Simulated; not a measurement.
## Ge_Al (−1) in a 72-atom cell of AlN (P6_3mc)

How does the lattice of AlN (P6_3mc) respond to Ge_Al at charge −1, and which states lie at the filling edge? The model is a cell of 72 host atoms with 1 Al taken out and 1 Ge put in.

Method: plane-wave PAW DFT, r2SCAN and HSE06; relaxation and single points of a defect supercell at fixed charge in a uniform background.

## (1) The structure

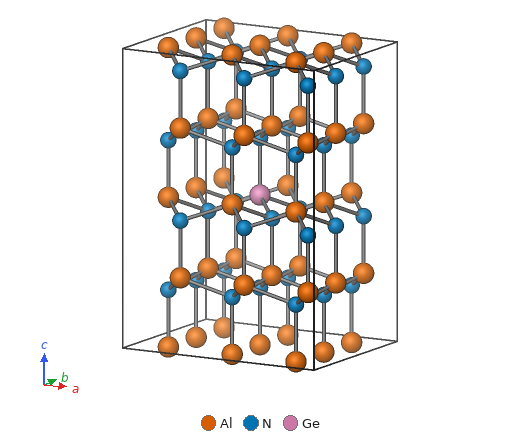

The cell as given, slightly off an axis (aluminium orange, nitrogen blue, germanium pink). Some periodic images of atoms are drawn too.

The cell holds 72 atoms: 35 Al, 36 N and 1 Ge. Its edges and angles: a = 9.320 Å, b = 9.320 Å, c = 9.956 Å, α = 90.0°, β = 90.0°, γ = 120.0°. It derives from AlN (space group P6_3mc). Nearest the centre at fractional (0.444, 0.556, 0.500): Ge34 at 0.00 Å, N11 at 1.89 Å, N43 at 1.89 Å, N35 at 1.89 Å, N40 at 1.90 Å, Al9 at 3.07 Å, Al13 at 3.07 Å, Al41 at 3.07 Å. The cell carries charge −1.

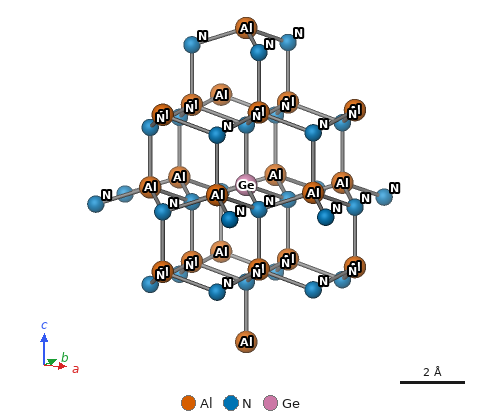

The atoms within 5 Å of the centre.

Structure file:

```xyz
72
Lattice="9.3196 0.0000 0.0000 -4.6598 8.0710 0.0000 0.0000 0.0000 9.9565" Properties=species:S:1:pos:R:3 pbc="T T T"
Al    1.5533    0.8968    2.4852
Al    0.0000    1.7936    4.9743
N     1.5533    0.8968    4.3848
N     0.0000    1.7936    1.8957
Al    1.5533    0.8968    7.4634
Al    0.0000    1.7936    9.9525
N     1.5533    0.8968    9.3631
N     0.0000    1.7936    6.8739
Al    0.0000    3.5871    2.4852
Al   -1.5533    4.4839    4.9743
N     0.0000    3.5871    4.3848
N    -1.5533    4.4839    1.8957
Al    0.0000    3.5871    7.4634
Al   -1.5533    4.4839    9.9525
N     0.0000    3.5871    9.3631
N    -1.5533    4.4839    6.8739
Al   -1.5533    6.2774    2.4852
Al   -3.1065    7.1742    4.9743
N    -1.5533    6.2774    4.3848
N    -3.1065    7.1742    1.8957
Al   -1.5533    6.2774    7.4634
Al   -3.1065    7.1742    9.9525
N    -1.5533    6.2774    9.3631
N    -3.1065    7.1742    6.8739
Al    4.6598    0.8968    2.4852
Al    3.1065    1.7936    4.9743
N     4.6598    0.8968    4.3848
N     3.1065    1.7936    1.8957
Al    4.6598    0.8968    7.4634
Al    3.1065    1.7936    9.9525
N     4.6598    0.8968    9.3631
N     3.1065    1.7936    6.8739
Al    3.1065    3.5871    2.4852
Ge    1.5533    4.4839    4.9743
N     3.1065    3.5871    4.3848
N     1.5533    4.4839    1.8957
Al    3.1065    3.5871    7.4634
Al    1.5533    4.4839    9.9525
N     3.1065    3.5871    9.3631
N     1.5533    4.4839    6.8739
Al    1.5533    6.2774    2.4852
Al    0.0000    7.1742    4.9743
N     1.5533    6.2774    4.3848
N     0.0000    7.1742    1.8957
Al    1.5533    6.2774    7.4634
Al    0.0000    7.1742    9.9525
N     1.5533    6.2774    9.3631
N     0.0000    7.1742    6.8739
Al    7.7663    0.8968    2.4852
Al    6.2130    1.7936    4.9743
N     7.7663    0.8968    4.3848
N     6.2130    1.7936    1.8957
Al    7.7663    0.8968    7.4634
Al    6.2130    1.7936    9.9525
N     7.7663    0.8968    9.3631
N     6.2130    1.7936    6.8739
Al    6.2130    3.5871    2.4852
Al    4.6598    4.4839    4.9743
N     6.2130    3.5871    4.3848
N     4.6598    4.4839    1.8957
Al    6.2130    3.5871    7.4634
Al    4.6598    4.4839    9.9525
N     6.2130    3.5871    9.3631
N     4.6598    4.4839    6.8739
Al    4.6598    6.2774    2.4852
Al    3.1065    7.1742    4.9743
N     4.6598    6.2774    4.3848
N     3.1065    7.1742    1.8957
Al    4.6598    6.2774    7.4634
Al    3.1065    7.1742    9.9525
N     4.6598    6.2774    9.3631
N     3.1065    7.1742    6.8739
```

The host's dielectric constants go in as inputs: (4.49, 4.49, 4.72) for the electrons alone, (8.15, 8.15, 9.65) with the ions, computed on the host (DFPT, PBEsol, on the r2SCAN cell), and a cell off the functional's own equilibrium shifts the ionic part.

The cell's shortest repeat is 9.3 Å.

## (2) Geometry, r2SCAN

Random displacements of about 0.05 Å break the site symmetry at the start, so that the relaxation can reach a distorted minimum if there is one. Forces are taken at one point at (¼, ¼, ¼). The cell holds 1 electron more than the neutral one, with a uniform background that keeps it neutral on the whole.

File qm1.relax/input.yaml:

```yaml
crystal:
  lattice:
    - [3.10652185, 3.0e-08, 0.0]
    - [-1.55326095, 2.69032682, 0.0]
    - [0.0, 0.0, 4.97823886]
  atoms:
    - { symbol: Al, position: [0.666667, 0.333333, 0.499203] }
    - { symbol: Al, position: [0.333333, 0.666667, 0.999203] }
    - { symbol: "N", position: [0.666667, 0.333333, 0.880797] }
    - { symbol: "N", position: [0.333333, 0.666667, 0.380797] }
  supercell: [3, 3, 2]
  defects: [{ substitution: { at: 33, symbol: Ge } }]
total_charge: -1
basis:
  ecutwfc: 500
  xc_grid: 2
hamiltonian:
  xc: r2scan
  pseudopotentials: { kind: paw, paw: { folder: soft_1 } }
kpoints:
  mp_grid: { grid: [1, 1, 1], shift: [0.25, 0.25, 0.25] }
scf:
  occupations: { method: fixed }
  max_iter: 60
output:
  forces: true
  charged_corrections:
    epsilon: [4.49, 4.49, 4.72]
    static_epsilon: [8.15, 8.15, 9.65]
    defect_position: [0.444444, 0.555556, 0.499602]
relax:
  f_tol: 0.02
  max_steps: 60
  random_displacement: { amplitude: 0.05, seed: 6133 }
checkpoint:
  write: "../qm1.relax.run"
  compress: false
  write_wavefunctions: true
  write_every: 100000
```

On the command line:

```bash
$ dft run input.yaml --threads 8 --pin off --max-ram 18841MiB --backend cpu --events-out ev --progress --plain --runs-dir out
```

Numbers of over 12 decimals in the logs are rounded to 6 here.

The program printed:

```text
[... repeated set-up lines and file paths are left out, and long positions are rounded to six places ...]
Engine: dft, aarch64-unknown-linux-gnu
Pseudopotentials: kind: paw
Pseudopotential: Al, paw, valence charge 3, recommended cutoff 500 eV (meta_gga), soft_1/Al.paw
Pseudopotential: N, paw, valence charge 5, recommended cutoff 500 eV (meta_gga), soft_1/N.paw
Pseudopotential: Ge, paw, valence charge 14, recommended cutoff 500 eV (meta_gga), soft_1/Ge.paw
Functional definition: r2SCAN
  parameter k0 = 0.174
  parameter k1 = 0.065
  parameter a1 = 4.9479
  exchange = r2scan_x(k0 = k0, k1 = k1, a1 = a1)
  correlation = r2scan_c
Crystal: 72 atoms, lattice volume = 748.907 Å³
Basis set: ecut = 500 eV, 18913 PW (Γ), exchange–correlation on 144×144×150 points (8 copies of the dense FFT grid, shifted against one another)
Bands: 222, of which v1, the nominal top of the filled ones, is band 150 counted from 1 (149 counted from 0)
Symmetry: 1 space group operations
k-points: 1
Non-local potential: Al, projectors of the file, l = 0: 2, l = 1: 2, l = 2: 1
Non-local potential: N, projectors of the file, l = 0: 2, l = 1: 2, l = 2: 1
Non-local potential: Ge, projectors of the file, l = 0: 2, l = 1: 2, l = 2: 3, l = 3: 1
PAW form: soft (Blöchl's): semilocal exchange-correlation on the pseudo side does not see the compensation charge
PAW frozen core: Al, regenerated for the run's functional (the file was generated under x = pbe(κ = 0.804, μ = 0.219515), c = pbe(β = 0.066725))
PAW frozen core: N, regenerated for the run's functional (the file was generated under x = pbe(κ = 0.804, μ = 0.219515), c = pbe(β = 0.066725))
PAW frozen core: Ge, regenerated for the run's functional (the file was generated under x = pbe(κ = 0.804, μ = 0.219515), c = pbe(β = 0.066725))
PAW one-centre angular grid: Al, 302 points (default); XC on 160 Gauss nodes
PAW one-centre angular grid: N, 302 points (default); XC on 160 Gauss nodes
PAW one-centre angular grid: Ge, 590 points (default); XC on 160 Gauss nodes
Initial density: superposition of atomic densities (chi_scale 0.1, normalization cell, long waves kept (reshape's long-wave potential 0.16 eV rms))
Initial wavefunctions: pseudopotential atomic-orbital guess
Functional: x = r2scan, c = r2scan; τ floored in thin density (d = 2e-4 eV/Å³)
SCF iter   1: F=—  HF=-37202.290591 eV  |F-HF|=—  |Δ(HF+E_count)|=         —  Δρ=1.31e-1  dr2=1.57e2  dr2_τ=1.90e1  ethr=3.10e-3  ⟨swp⟩=4.0  Hψ=753  notcnv=0  defer=68
preconditioner: auto → Resta (q_TF=auto, 2.342 Å⁻¹)  ε∞=3.3  [insulator: Δε(μ)=0.673 eV  Ē_g=15.188 eV  n_scr=162 (ndim 8)  ℏωp=23.1 eV  f_vac=0.000  ε∞_Penn≈3.3]
SCF iter   2: F=—  HF=-37164.510822 eV  |F-HF|=—  |Δ(HF+E_count)|=    3.78e1  Δρ=4.65e-2  dr2=1.07e1  dr2_τ=3.56e0  ethr=3.10e-3  ⟨swp⟩=4.0  Hψ=501  notcnv=0  defer=66
SCF iter   3: F=—  HF=-37168.113130 eV  |F-HF|=—  |Δ(HF+E_count)|=    3.60e0  Δρ=2.38e-2  dr2=2.83e0  dr2_τ=1.52e-1  ethr=3.10e-3  ⟨swp⟩=3.0  Hψ=310  notcnv=0  defer=68
SCF iter   4: F=—  HF=-37168.501930 eV  |F-HF|=—  |Δ(HF+E_count)|=   3.89e-1  Δρ=7.33e-3  dr2=8.42e-1  dr2_τ=4.55e-2  ethr=9.44e-4  ⟨swp⟩=3.0  Hψ=273  notcnv=0  defer=70
SCF iter   5: F=—  HF=-37168.395108 eV  |F-HF|=—  |Δ(HF+E_count)|=   1.07e-1  Δρ=1.80e-3  dr2=2.01e-2  dr2_τ=1.66e-3  ethr=2.81e-4  ⟨swp⟩=2.0  Hψ=233  notcnv=0  defer=70
SCF iter   6: F=—  HF=-37168.396444 eV  |F-HF|=—  |Δ(HF+E_count)|=   1.34e-3  Δρ=6.54e-4  dr2=3.19e-3  dr2_τ=3.14e-4  ethr=6.69e-6  ⟨swp⟩=3.0  Hψ=310  notcnv=0  defer=70
SCF iter   7: F=—  HF=-37168.395895 eV  |F-HF|=—  |Δ(HF+E_count)|=   5.49e-4  Δρ=2.16e-4  dr2=4.58e-4  dr2_τ=2.37e-5  ethr=1.06e-6  ⟨swp⟩=2.0  Hψ=308  notcnv=0  defer=70
SCF iter   8: F=—  HF=-37168.395888 eV  |F-HF|=—  |Δ(HF+E_count)|=   7.62e-6  Δρ=5.17e-5  dr2=2.57e-5  dr2_τ=1.78e-6  ethr=1.53e-7  ⟨swp⟩=3.0  Hψ=307  notcnv=0  defer=70
SCF iter   9: F=-37168.395885 eV  HF=-37168.395888 eV  |F-HF|=3.03e-6  |Δ(HF+E_count)|=   1.04e-7  Δρ=2.16e-5  dr2=3.96e-6  dr2_τ=4.41e-7  ethr=3.33e-9  ⟨swp⟩=4.0  Hψ=527  notcnv=0
SCF 1 converged in 9 iterations: F = -37168.395885 eV  dr2 = 3.96e-6
  greatest PAW one-centre occupation: 0.998 electrons in one spin orbital (limit 2), on the Ge atom at site 33 (counted from 0), in its partial waves of l = 2
relax step   1: F+E_penalty+E_count = -37168.39588466 eV  Δ(F+E_penalty+E_count) = +0.000e0 eV  max|allowed force component| = 2.764e0 eV/Å  Δτ_max = 0.0000 Å  (9 SCF iters, dr2 threshold 1.00e-5 eV, accepted)
[... the SCF cycles and remarks between the steps are left out from here to the last step ...]
relax step   2: F+E_penalty+E_count = -37170.35669111 eV  Δ(F+E_penalty+E_count) = -1.961e0 eV  max|allowed force component| = 2.386e0 eV/Å  Δτ_max = 0.0892 Å  (6 SCF iters, dr2 threshold 1.00e-4 eV, accepted)
relax step   3: F+E_penalty+E_count = -37171.97680402 eV  Δ(F+E_penalty+E_count) = -1.620e0 eV  max|allowed force component| = 1.981e0 eV/Å  Δτ_max = 0.1950 Å  (6 SCF iters, dr2 threshold 1.00e-4 eV, accepted)
relax step   4: F+E_penalty+E_count = -37172.34357158 eV  Δ(F+E_penalty+E_count) = -3.668e-1 eV  max|allowed force component| = 7.097e-1 eV/Å  Δτ_max = 0.1956 Å  (6 SCF iters, dr2 threshold 1.00e-4 eV, accepted)
relax step   5: F+E_penalty+E_count = -37172.48059975 eV  Δ(F+E_penalty+E_count) = -1.370e-1 eV  max|allowed force component| = 7.450e-1 eV/Å  Δτ_max = 0.0656 Å  (5 SCF iters, dr2 threshold 6.46e-5 eV, accepted)
relax step   6: F+E_penalty+E_count = -37172.82314684 eV  Δ(F+E_penalty+E_count) = -3.425e-1 eV  max|allowed force component| = 5.536e-1 eV/Å  Δτ_max = 0.1977 Å  (6 SCF iters, dr2 threshold 7.12e-5 eV, accepted)
relax step   7: F+E_penalty+E_count = -37172.74414823 eV  Δ(F+E_penalty+E_count) = +7.900e-2 eV  max|allowed force component| = 2.128e0 eV/Å  Δτ_max = 0.1950 Å  (6 SCF iters, dr2 threshold 1.00e-4 eV, rejected (line search))
relax step   8: F+E_penalty+E_count = -37172.87404041 eV  Δ(F+E_penalty+E_count) = -5.089e-2 eV  max|allowed force component| = 1.007e0 eV/Å  Δτ_max = 0.0975 Å  (8 SCF iters, accepted)
relax step   9: F+E_penalty+E_count = -37172.91674998 eV  Δ(F+E_penalty+E_count) = -4.271e-2 eV  max|allowed force component| = 8.899e-2 eV/Å  Δτ_max = 0.0783 Å  (5 SCF iters, dr2 threshold 1.00e-4 eV, accepted)
relax step  10: F+E_penalty+E_count = -37172.91831512 eV  Δ(F+E_penalty+E_count) = -1.565e-3 eV  max|allowed force component| = 4.972e-2 eV/Å  Δτ_max = 0.0137 Å  (6 SCF iters, dr2 threshold 4.95e-7 eV, accepted)
relax step  11: F+E_penalty+E_count = -37172.91806141 eV  Δ(F+E_penalty+E_count) = +2.537e-4 eV  max|allowed force component| = 4.652e-2 eV/Å  Δτ_max = 0.0096 Å  (6 SCF iters, rejected (line search))
SCF iter   1: F=—  HF=-37172.920024 eV  |F-HF|=—  |Δ(HF+E_count)|=         —  Δρ=4.00e-4  dr2=1.32e-3  dr2_τ=4.04e-3  ethr=4.45e-6  ⟨swp⟩=5.0  Hψ=428  notcnv=0  defer=70
SCF iter   2: F=—  HF=-37172.919764 eV  |F-HF|=—  |Δ(HF+E_count)|=   2.60e-4  Δρ=2.17e-4  dr2=3.61e-4  dr2_τ=4.99e-6  ethr=4.39e-7  ⟨swp⟩=2.0  Hψ=382  notcnv=0  defer=70
SCF iter   3: F=—  HF=-37172.919681 eV  |F-HF|=—  |Δ(HF+E_count)|=   8.29e-5  Δρ=5.78e-5  dr2=2.35e-5  dr2_τ=3.66e-6  ethr=1.20e-7  ⟨swp⟩=2.0  Hψ=304  notcnv=0  defer=68
SCF iter   4: F=—  HF=-37172.919155 eV  |F-HF|=—  |Δ(HF+E_count)|=   5.26e-4  Δρ=2.24e-5  dr2=2.34e-6  dr2_τ=3.15e-7  ethr=7.85e-9  ⟨swp⟩=2.0  Hψ=297  notcnv=0  defer=68
SCF iter   5: F=—  HF=-37172.919156 eV  |F-HF|=—  |Δ(HF+E_count)|=   6.80e-7  Δρ=6.69e-6  dr2=2.85e-7  dr2_τ=4.55e-8  ethr=7.81e-10  ⟨swp⟩=2.0  Hψ=297  notcnv=0  defer=68
SCF iter   6: F=-37172.919156 eV  HF=-37172.919156 eV  |F-HF|=1.67e-10  |Δ(HF+E_count)|=   5.87e-8  Δρ=1.37e-6  dr2=1.32e-8  dr2_τ=1.33e-9  ethr=3.33e-11  ⟨swp⟩=4.0  Hψ=635  notcnv=0
SCF 12 converged in 6 iterations: F = -37172.919156 eV  dr2 = 1.32e-8
relax step  12: F+E_penalty+E_count = -37172.91915613 eV  Δ(F+E_penalty+E_count) = -8.410e-4 eV  max|allowed force component| = 7.941e-3 eV/Å  Δτ_max = 0.0046 Å  (6 SCF iters, accepted)
NSCF: frozen V_eff on 1 k-points
the band table was solved once a step of the walk had ended and its energy, with any forces and stress, was formed, with the checks that follow a solve (1168 applications of the Hamiltonian). They found nothing against the state; [...]
iter 1 solved again at ethr=4.38e-12 eV; its pass at ethr=3.10e-3 eV (dr2=1.31e-8 eV) is discarded
SCF iter   1: F=—  HF=-37172.919156 eV  |F-HF|=—  |Δ(HF+E_count)|=         —  Δρ=1.37e-6  dr2=1.32e-8  dr2_τ=1.33e-9  ethr=4.38e-12  ⟨swp⟩=1.0  Hψ=619  notcnv=0
SCF iter   2: F=-37172.919156 eV  HF=-37172.919156 eV  |F-HF|=2.49e-9  |Δ(HF+E_count)|=   1.73e-9  Δρ=6.91e-7  dr2=3.09e-9  dr2_τ=2.20e-10  ethr=4.38e-12  ⟨swp⟩=3.0  Hψ=385  notcnv=0
SCF 13 converged in 2 iterations: F = -37172.919156 eV  dr2 = 3.09e-9
NSCF: frozen V_eff on 1 k-points
the band table was solved once a step of the walk had ended and its energy, with any forces and stress, was formed, with the checks that follow a solve (787 applications of the Hamiltonian). They found nothing against the state; [...]
SCF converged after 2 iterations
Free energy (F): -37172.919156 eV
Harris-Foulkes:  -37172.919156 eV  (|F-HF|=2.49e-9)
Internal energy: -37172.919156 eV  (E = F + TS)
E sigma→0 (E₀):  -37172.919156 eV
Fermi energy:    9.790752 eV
--- Per-component energies (eV) ---
  E_band       = 300.123288
  E_kinetic    = 5773.260227
  E_local      = -10230.865035  (includes V_loc(G=0)·N_el)
  E_nonlocal   = 1782.351072
  E_hartree    = 4113.580935
  E_xc         = -3510.658291
  E_vxc        = -4299.580351  (∫ρ·V_xc dr)
  E_paw        = -23329.720649  (= ΣΔE_a)
  E_vpaw       = -1181.880669  (= ΣTr[D̂ρ^β])
  E_aug_tail   = 0.000357  (compensation charges beyond the density's cutoff)
  E_vtau       = 229.675824  (kinetic-family band-sum trace: ∫τ·v_τ [+ j·A + Jᵃ·Aᵃ] dr)
  E_ewald      = -11766.613895
  E_core_change = -4.253877  (= ΣΔE_core)
  E_smearing   = -0.000000  (= −TS)
  E_closure    = -0.000000  (closes the sum)
  E_deformation_potential = -17.335873  (in the stress; not in F)
  Σ components = -37172.919156   (vs F -37172.919156, Δ=0.00e0)
--- Forces (eV/Å), atoms counted from 1 ---
  atom   1  Al    -0.00028762     0.00182576     0.00030885
  atom   2  Al    -0.00128267     0.00025170    -0.00067126
  [... 6 atoms left out ...]
  atom   9  Al     0.00043559     0.00017042    -0.00076152
  [... 1 atom left out ...]
  atom  11  N      0.00135670    -0.00095584    -0.00245595
  [... 1 atom left out ...]
  atom  13  Al    -0.00291649     0.00102774    -0.00035651
  [... 20 atoms left out ...]
  atom  34  Ge    -0.00099050    -0.00514560     0.00023802
  atom  35  N     -0.00170581    -0.00018584    -0.00040932
  [... 1 atom left out ...]
  atom  37  Al     0.00306763    -0.00005293     0.00054354
  [... 2 atoms left out ...]
  atom  40  N      0.00042158     0.00796713    -0.00006158
  atom  41  Al    -0.00008771    -0.00047985     0.00058864
  [... 1 atom left out ...]
  atom  43  N      0.00040934     0.00037185     0.00114146
  [... 1 atom left out ...]
  atom  45  Al    -0.00084582    -0.00019183     0.00158174
  [... 27 atoms left out ...]
  max |Σ_I F_I| component: 1.27e-2 eV/Å
--- Charged-cell corrections in eV (Makov–Payne, q = -1.000 e, ε = [8.150, 8.150, 9.650]) ---
  F (periodic)     = -37172.919156  (uncorrected; the corrections below are reported, never added to it)
  E_corr1          = +0.262777  (monopole, q²α_M/2ε̄L, of the cell on which ε is isotropic)
  F Makov-Payne    = -37172.656379  (F + E_corr1; no measured alignment; for a localised charge, not one spread in a band: unchecked)
  no potential alignment in this run, which stands beside a crystal: run the host's input off dft write-host-input, and read the two finished runs by dft place-levels (neither reads a slab, a wire or a sheet, whose cell leaves a vacuum)
--- Band table (eV) ---
  k-point 0: bands = ["-15.5408", "-15.5398", "-15.4587", "-15.4550", [... 214 left out ...] "17.9772", "18.0324", "18.0826", "18.3830"]
--- Relaxed structure (12 steps of the walk, 10 accepted, 0 SCFs on fresh bases) ---
  F+E_penalty+E_count = -37172.91915613 eV   max|allowed force component| = 7.941e-3 eV/Å
  atoms:
    - { symbol: Al, position: [0.221665, 0.110140, 0.250370] }
    - { symbol: Al, position: [0.112057, 0.224263, 0.498074] }
    [... 6 atoms left out ...]
    - { symbol: Al, position: [0.223404, 0.444915, 0.237560] }
    [... 1 atom left out ...]
    - { symbol: N, position: [0.213665, 0.440272, 0.426040] }
    [... 1 atom left out ...]
    - { symbol: Al, position: [0.220014, 0.443240, 0.760697] }
    [... 20 atoms left out ...]
    - { symbol: Ge, position: [0.443818, 0.555878, 0.504275] }
    - { symbol: N, position: [0.558857, 0.440959, 0.426507] }
    [... 1 atom left out ...]
    - { symbol: Al, position: [0.556509, 0.443228, 0.760730] }
    [... 2 atoms left out ...]
    - { symbol: N, position: [0.444468, 0.555200, 0.776417] }
    - { symbol: Al, position: [0.554829, 0.776324, 0.237570] }
    [... 1 atom left out ...]
    - { symbol: N, position: [0.559476, 0.786009, 0.426068] }
    [... 1 atom left out ...]
    - { symbol: Al, position: [0.556465, 0.779704, 0.760701] }
    [... 27 atoms left out ...]
```

Elapsed: 85 s, on 8 threads of Arm Neoverse V1, shared host; peak memory 1.7 GiB.

Step by step:

| step | energy less that of the first step (eV) | largest force component (eV/Å) |
| --- | --- | --- |
| 1 | 0.0000 | 2.7640 |
| 2 | -1.9608 | 2.3856 |
| 3 | -3.5809 | 1.9813 |
| 4 | -3.9477 | 0.7097 |
| 5 | -4.0847 | 0.7450 |
| 6 | -4.4273 | 0.5536 |
| 7 | -4.3483 | 2.1275 |
| 8 | -4.4782 | 1.0066 |
| 9 | -4.5209 | 0.0890 |
| 10 | -4.5224 | 0.0497 |
| 11 | -4.5222 | 0.0465 |
| 12 | -4.5233 | 0.0079 |

Relaxation steps 7, 11 were tried and not accepted.

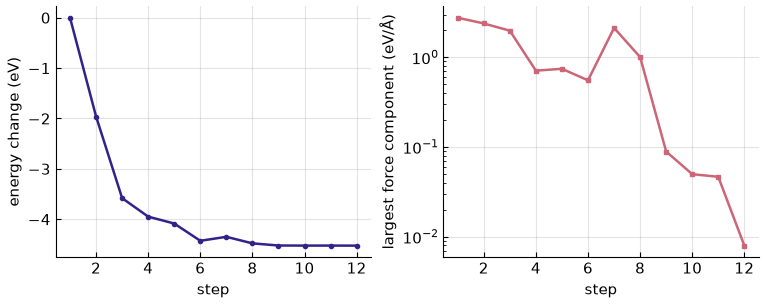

Energy and largest force along the relaxation.

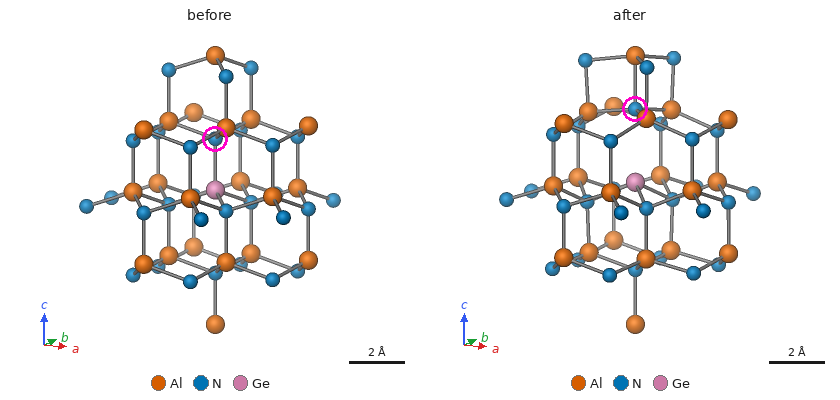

Before and after: the atoms that start within 5 Å of the centre. N40, which moves most, is ringed if it is among them.

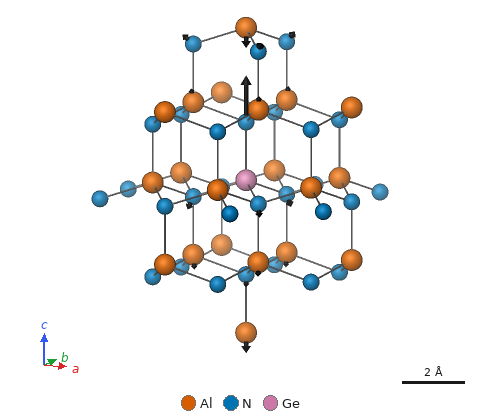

Displacements in the relaxation from the typed sites near the centre, exaggerated, the mean shift taken out; the longest in the cell stands for 0.85 Å.

The atoms that moved most (Å, from the sites as typed, ahead of the random displacement, the mean shift of all atoms taken out):

| atom | dx | dy | dz | length |
| --- | --- | --- | --- | --- |
| N40 | 0.003 | -0.002 | 0.851 | 0.851 |
| Al38 | 0.001 | 0.000 | -0.245 | 0.245 |
| N47 | -0.003 | 0.130 | 0.107 | 0.168 |
| N15 | -0.114 | -0.063 | 0.106 | 0.168 |
| N39 | 0.110 | -0.063 | 0.105 | 0.165 |
| N11 | -0.059 | -0.033 | -0.148 | 0.163 |
| N43 | -0.001 | 0.067 | -0.148 | 0.163 |
| N35 | 0.048 | -0.027 | -0.144 | 0.154 |

The largest force component ends at 0.0079 eV/Å, within the tolerance of 0.02 eV/Å. The energy fell by 4.52 eV, counted from the randomly displaced start.

Neighbours of Ge34 at the end:

| atom | distance (Å) |
| --- | --- |
| N35 | 2.011 |
| N43 | 2.014 |
| N11 | 2.014 |
| N40 | 2.710 |
| Al10 | 3.086 |
| Al42 | 3.087 |
| Al2 | 3.092 |
| Al66 | 3.092 |
| Al26 | 3.096 |
| Al58 | 3.097 |
| Al13 | 3.127 |
| Al45 | 3.128 |
| Al37 | 3.135 |

Among the bonds that opened: N40–Ge34 1.90 to 2.71 Å.

[end of part 1 of 2]

[Logs are printed without paths, hosts, clocks, repeated set-up lines and the standing remarks that a program may print on its own settings, such as how far it seeks lower states.]

[Hosts, paths, dates, database ids (printed as entryN), source tags and the programs' standing remarks are cut or masked in the printed files.]

[A defect's name tells the site on which it was built; relaxed atoms can leave that site.]

[For some hosts the program warned that the k-mesh of the response run may be too coarse for force constants and the static dielectric constant; such warnings are not shown here.]
